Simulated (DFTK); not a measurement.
Input file:

```
using DFTK
using PseudoPotentialData
using Unitful, UnitfulAtomic
using LinearAlgebra, Printf
include("save.jl")
disable_threading()

# lattice vectors are the columns
lattice = austrip(1u"Å") * [           0.0           3.04           3.04;
                     3.04            0.0           3.04;
                     3.04           3.04            0.0]
symbols   = [:Te, :Y]
positions = [[0.0, 0.0, 0.0],
             [0.5, 0.5, 0.5]]
pseudopotentials = PseudoFamily("dojo.nc.sr.pbe.v0_4_1.standard.upf")
elements = Dict(s => ElementPsp(s, pseudopotentials) for s in unique(symbols))
atoms    = [elements[s] for s in symbols]

build_model(lattice, positions; symmetries=true) =
    model_DFT(lattice, atoms, positions;
              functionals=PBE(),
              temperature=austrip(0.05u"eV"),
              smearing=Smearing.FermiDirac(),
              symmetries)
Ecut  = 40.0  # hartree
kgrid = [8, 8, 8]
tol   = 1e-6
to_GPa = ustrip(uconvert(u"GPa", 1u"hartree/bohr^3"))

model = build_model(lattice, positions)
basis = PlaneWaveBasis(model; Ecut, kgrid)
display(basis)
scfres = self_consistent_field(basis;
                               tol,
                               nbandsalg=AdaptiveBands(model; n_bands_converge=18))
display(scfres.energies)
@printf "Fermi level: %.6f eV\n" ustrip(auconvert(u"eV", something(scfres.εF, NaN)))
forces = compute_forces_cart(scfres)
println("Forces (eV/Å)")
for (s, f) in zip(symbols, forces)
    @printf "%-3s %12.6f %12.6f %12.6f\n" s ustrip.(auconvert.(u"eV/Å", f))...
end
stress = compute_stresses_cart(scfres)
println("Stress (GPa)")
display(round.(stress * to_GPa; digits=4))
println("Levels at the first k-point (eV): ", round.(ustrip.(auconvert.(u"eV", scfres.eigenvalues[1][1:scfres.n_bands_converge])); digits=4))
save_scf!(scfres; forces, stress)
```

Launched as:

```sh
julia --threads=1 run.jl
```

Below, planes, directions and counts refer to the conventional cell (a = 6.08 Å, b = 6.08 Å, c = 6.08 Å, α = 90.00°, β = 90.00°, γ = 90.00°).

Space group Fm-3m; computed pressure about 3 GPa in this cell.

All numbers below come from DFTK, DFTK Kohn-Sham DFT of a periodic cell, PBE, dojo.nc.sr.PBE.v0_4_1.standard.upf.

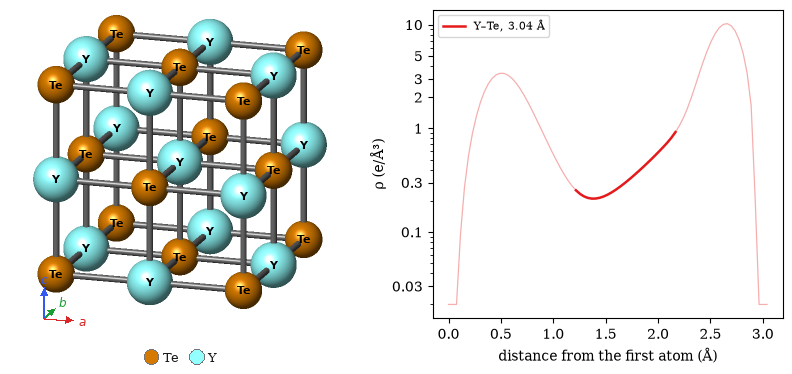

YTe. Valence electron density along straight lines between neighbouring atoms. Thin, pale parts lie inside the atomic spheres. The structure is drawn too.

Core electrons are replaced by pseudopotentials, and the valence fields are smoothed inside the atomic spheres.

What can be read from the curves?

Answer. Y–Te (3.04 Å): ρ is about 0.23 e/Å³ halfway.

Time and hardware: a run of the PBE single point behind this (2 atoms in its input) took 2.2 min on one thread of Intel Xeon 6975P-C (Granite Rapids). The host was shared with other jobs, which can slow a run.
